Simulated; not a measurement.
# Be2C: response to strain

Aim: deform Be2C (equal xx and yy strain of -2 %) and compute stress, forces and field gradients with LAPW, PAW and all-electron datasets made for the crystal.

Computed with an electronic-structure code (DFT LDA, scalar-relativistic, unless a step's input says otherwise).

## Step 1: The starting structure

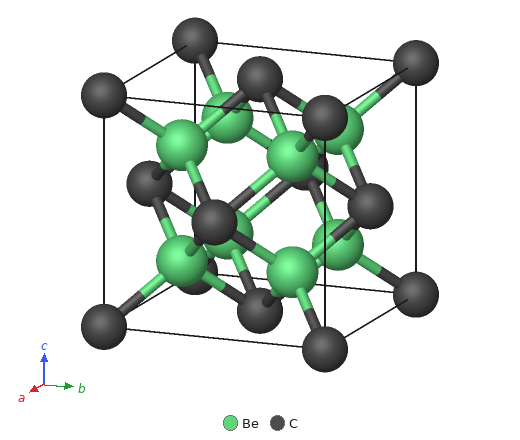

Start, viewed slightly off an axis; beryllium green, carbon dark grey. Atoms on the faces are drawn again on the opposite ones. The cell drawn here is the conventional one.

Coordinates:

```
Be C
1.0
     0.00000    2.16500    2.16500
     2.16500    0.00000    2.16500
     2.16500    2.16500    0.00000
Be C
2 1
Direct
  0.25000 0.25000 0.25000
  0.75000 0.75000 0.75000
  0.00000 0.00000 0.00000
```

Atoms are numbered in the order of the input: Be1, Be2, C3.

## Step 2: After the deformation

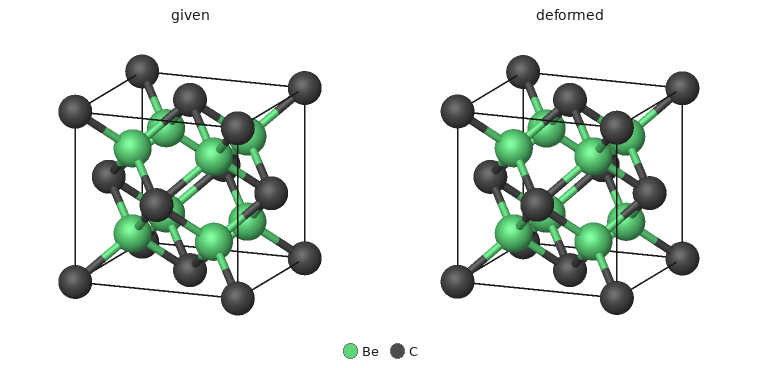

Given and deformed, at one scale.

Space group Fm-3m before, I4/mmm after.

## Step 3: All-electron LAPW

input.yaml

```yaml
crystal:
  lattice:
    - [0.0, 2.1217, 2.165]
    - [2.1217, 0.0, 2.165]
    - [2.1217, 2.1217, 0.0]
  atoms:
    - { symbol: Be, position: [0.25, 0.25, 0.25] }
    - { symbol: Be, position: [0.75, 0.75, 0.75] }
    - { symbol: C, position: [0.0, 0.0, 0.0] }
kpoints:
  mp_grid: { grid: [14, 14, 14] }
  band_path:
    path:
      - [0.0, 0.0, 0.0]
      - [0.0, 0.5, 0.5]
      - [0.25, 0.75, 0.5]
      - [0.0, 0.5, 0.0]
      - [0.0, 0.0, 0.0]
      - [0.5, 0.5, 0.0]
      - [0.37005, 0.62995, 0.0]
      - [-0.37005, 0.37005, 0.0]
      - [0.0, 0.0, 0.0]
    npoints: 5
scf:
  occupations: { method: fermi_dirac, width: 0.08 }
hamiltonian:
  xc: lda
  pseudopotentials: { kind: all_electron, lapw: { basis_error: 0.0005 } }
output:
  forces: true
  stress: true
  eigenvalues: true
```

Command:

```sh
dft run input.yaml --threads 1 --pin off --max-ram 4096MiB --backend cpu --events-out ev --progress --plain --runs-dir out
```

The program printed, cut to the lines that bear on the results:

```text
LAPW: plane waves up to 9.222 Å⁻¹, error target 5.0e-4 eV per atom; small_component_spin mean_spin; Be in spheres of 0.867 Å, 4 of its electrons in bands, Dirac shells []; C in spheres of 0.983 Å, 6 of its electrons in bands, Dirac shells []
[...]
Pseudopotentials: kind: all_electron
Pseudopotential: Be, LAPW, valence charge 4, Koelling and Harmon's equation, gaussian nucleus
Pseudopotential: C, LAPW, valence charge 6, Koelling and Harmon's equation, gaussian nucleus
Functional definition: SPW92
[...]
Crystal: 3 atoms, lattice volume = 19.492 Å³
Basis set: ecut = 323.99749383917475 eV, 267 PW (Γ), exchange–correlation at level 2
Bands: 11, of which v1, the nominal top of the filled ones, is band 7 counted from 1 (6 counted from 0)
Symmetry: 16 space group operations
Space group: I4/mmm (ITA 139), of the structure as read, at distance tolerance 2.7e-5 Å
k-points: 244 of 2744
[...]
SCF iter   1: F=—  HF=-1825.865340 eV  |F-HF|=—  |Δ(HF+E_count)|=         —  Δρ=1.07e-1  dr2=2.71e0  ethr=1.94e-2  ⟨swp⟩=2.0  Hψ=20556  notcnv=0
[...]
SCF iter   6: F=-1824.672392 eV  HF=-1824.672392 eV  |F-HF|=2.72e-9  |Δ(HF+E_count)|=   3.59e-7  Δρ=6.95e-6  dr2=3.37e-9  ethr=4.07e-9  ⟨swp⟩=3.0  Hψ=7832  notcnv=0
[...]
NSCF: frozen V_eff on 41 k-points
SCF converged after 6 iterations
Free energy (F): -1824.672392 eV
[...]
E sigma→0 (E₀):  -1824.672390 eV
Entropy (-TS):   -0.000005 eV (-0.002 meV/atom)
Fermi energy:    10.941371 eV
[...]
--- Forces (eV/Å), atoms counted from 1 ---
  atom   1  Be     0.00000000     0.00000000     0.00000000
  atom   2  Be     0.00000000     0.00000000     0.00000000
  atom   3  C      0.00000000     0.00000000     0.00000000
[...]
--- Stress (GPa, compression-positive) ---
        3.287206       0.000000       0.000000
        0.000000       3.287206       0.000000
        0.000000       0.000000      -8.573211
  P = ⅓ Tr σ = -0.6663 GPa (-6.663 kbar)
--- Band table (eV; the first three rows and the last of 244) ---
  k-point 0: bands = ["-251.2980", "-87.6718", "-87.6248", "-4.8276", "10.2019", "10.3847", "10.3847", "14.3248", "14.3248", "14.6236", "17.6307"]
[...]
```

Wall time 23 s (1 thread of Arm Neoverse V1, shared host); peak memory 0.47 GiB.

Read from it: pressure -0.67 GPa; gap 1.05 eV, indirect from Γ to X.

## Step 4: PAW with frozen cores

input.yaml

```yaml
crystal:
  lattice:
    - [0.0, 2.1217, 2.165]
    - [2.1217, 0.0, 2.165]
    - [2.1217, 2.1217, 0.0]
  atoms:
    - { symbol: Be, position: [0.25, 0.25, 0.25] }
    - { symbol: Be, position: [0.75, 0.75, 0.75] }
    - { symbol: C, position: [0.0, 0.0, 0.0] }
kpoints:
  mp_grid: { grid: [14, 14, 14] }
scf:
  occupations: { method: fermi_dirac, width: 0.08 }
hamiltonian:
  xc: lda
  pseudopotentials: { kind: paw }
output:
  forces: true
  stress: true
  eigenvalues: true
  efg: { contact_densities: true }
```

Command:

```sh
dft run input.yaml --threads 1 --pin off --max-ram 4096MiB --backend cpu --events-out ev --progress --plain --runs-dir out
```

The program printed, cut to the lines that bear on the results:

```text
[...]
Pseudopotentials: kind: paw
Pseudopotential: Be, paw, valence charge 2, recommended cutoff 420 eV (normal)
Pseudopotential: C, paw, valence charge 4, recommended cutoff 420 eV (normal)
[... 1 set-up line as earlier in the session ...]
[...]
Crystal: 3 atoms, lattice volume = 19.492 Å³
Basis set: ecut = 420 eV, 363 PW (Γ)
Bands: 8, of which v1, the nominal top of the filled ones, is band 4 counted from 1 (3 counted from 0)
[... 2 set-up lines as earlier in the session ...]
k-points: 244 of 2744
[...]
SCF iter   1: F=—  HF=-420.348343 eV  |F-HF|=—  |Δ(HF+E_count)|=         —  Δρ=4.53e-3  dr2=2.28e-3  ethr=1.77e-3  ⟨swp⟩=5.1  Hψ=14838  notcnv=0
[...]
SCF iter   6: F=-420.347079 eV  HF=-420.347079 eV  |F-HF|=6.12e-11  |Δ(HF+E_count)|=   2.43e-9  Δρ=8.27e-7  dr2=9.58e-11  ethr=7.03e-11  ⟨swp⟩=1.4  Hψ=5870  notcnv=0
[...]
  atom   3  C      0.00000000    -0.00000000     0.00000000
[...]
--- Stress (GPa, compression-positive) ---
        3.406737       0.000000       0.000000
        0.000000       3.406737       0.000000
        0.000000       0.000000      -8.450915
  P = ⅓ Tr σ = -0.5458 GPa (-5.458 kbar)
--- PAW observables at the nuclei: V_zz in 10²¹ V/m², potentials from the cell's mean, atoms counted from 1 ---
  atom   1  Be V_zz =    -0.012726   η = 0.0000   by run symmetry: allowed
            electrostatic potential = -245.239793 V   contact ρ = 232.299516 e/Å³
  atom   2  Be V_zz =    -0.012726   η = 0.0000   by run symmetry: allowed
            electrostatic potential = -245.239793 V   contact ρ = 232.299516 e/Å³
  atom   3  C  V_zz =    +0.208270   η = 0.0000   by run symmetry: allowed
            electrostatic potential = -417.379488 V   contact ρ = 849.281323 e/Å³
--- Band table (eV; the first three rows and the last of 244) ---
  k-point 0: bands = ["-5.3289", "9.7047", "9.8884", "9.8884", "13.8319", "13.8319", "14.1308", "17.1252"]
[...]
```

Wall time 3.5 s (1 thread of Arm Neoverse V1, shared host); peak memory 0.33 GiB.

Read from it: pressure -0.55 GPa; gap on the k mesh 1.05 eV; Vzz Be1 -0.01 (η = 0.00), C3 0.21 (η = 0.00) (10²¹ V/m²).

## Step 5: All-electron PAW on datasets made for the crystal

input.yaml, as its differences from that of step 4:

```diff
@@ -15,3 +15,3 @@
   xc: lda
-  pseudopotentials: { kind: paw }
+  pseudopotentials: { kind: all_electron, datasets: crystal }
 output:
```

Command:

```sh
dft run input.yaml --threads 1 --pin off --max-ram 4096MiB --backend cpu --events-out ev --progress --plain --runs-dir out
```

The program printed, cut to the lines that bear on the results:

```text
[...]
[... 1 set-up line as earlier in the session ...]
Pseudopotential: Be, paw, valence charge 4, recommended cutoff 360 eV (normal), Koelling and Harmon's equation, gaussian nucleus
Pseudopotential: C, paw, valence charge 4, recommended cutoff 360 eV (normal), Koelling and Harmon's equation, gaussian nucleus
[... 1 set-up line as earlier in the session ...]
[...]
Crystal: 3 atoms, lattice volume = 19.492 Å³
Basis set: ecut = 360 eV, 315 PW (Γ)
Bands: 8, of which v1, the nominal top of the filled ones, is band 4 counted from 1 (3 counted from 0)
[... 2 set-up lines as earlier in the session ...]
k-points: 244 of 2744
[...]
SCF iter   1: F=—  HF=-1825.424521 eV  |F-HF|=—  |Δ(HF+E_count)|=         —  Δρ=1.20e-1  dr2=3.44e0  ethr=4.30e-2  ⟨swp⟩=2.0  Hψ=12316  notcnv=0
[...]
--- Stress (GPa, compression-positive) ---
        3.282608       0.000000       0.000000
        0.000000       3.282608       0.000000
        0.000000       0.000000      -8.577983
  P = ⅓ Tr σ = -0.6709 GPa (-6.709 kbar)
  It holds what live shells' own plane waves past their cutoff add
--- PAW observables at the nuclei: V_zz in 10²¹ V/m², potentials from the cell's mean, atoms counted from 1 ---
  atom   1  Be V_zz =    -0.012312   η = 0.0000   by run symmetry: allowed
            electrostatic potential = -243.254366 V   contact ρ = 232.328601 e/Å³
  atom   2  Be V_zz =    -0.012312   η = 0.0000   by run symmetry: allowed
            electrostatic potential = -243.254366 V   contact ρ = 232.328601 e/Å³
  atom   3  C  V_zz =    +0.199868   η = 0.0000   by run symmetry: allowed
            electrostatic potential = -415.327617 V   contact ρ = 849.425472 e/Å³
--- Band table (eV; the first three rows and the last of 244) ---
  k-point 0: bands = ["-4.8277", "10.2017", "10.3845", "10.3845", "14.3248", "14.3248"]
[...]
```

Run time: 12 s. Hardware: 1 thread of Arm Neoverse V1, shared host; peak memory 0.46 GiB.

In short: pressure -0.67 GPa; gap on the k mesh 1.05 eV; Vzz Be1 -0.01 (η = 0.00), C3 0.20 (η = 0.00) (10²¹ V/m²).

## Step 6: Stress and forces compared

Stress (GPa, compression positive):

```
          method    xx    yy     zz    yz    xz    xy
            LAPW  3.29  3.29  -8.57  0.00  0.00  0.00
             PAW  3.41  3.41  -8.45  0.00  0.00  0.00
crystal datasets  3.28  3.28  -8.58  0.00  0.00  0.00
```

| method | pressure (GPa) | gap on the k mesh (eV) | Vzz Be1 (10²¹ V/m²) | Vzz C3 (10²¹ V/m²) | SCF cycles, by the record's count |
| --- | --- | --- | --- | --- | --- |
| LAPW | -0.67 | 1.05 | – | – | 6 |
| PAW | -0.55 | 1.05 | -0.01 | 0.21 | 6 |
| crystal datasets | -0.67 | 1.05 | -0.01 | 0.20 | 7 |

## Step 7: Outcome

| quantity | value |
| --- | --- |
| pressure | LAPW -0.67, PAW -0.55, crystal datasets -0.67 GPa |
| largest shear or deviatoric stress (LAPW) | 7.91 GPa |

What this shows: The largest part of the stress beyond the pressure is 7.91 GPa in size, in the zz component; the atoms are carried along and not relaxed. No run of the undeformed cell stands beside it, so pressure and stress hold what the given cell had before the change, as far as its symmetry allows. PAW: stress within 0.13 GPa of LAPW. Crystal datasets: stress within 0.01 GPa of LAPW.
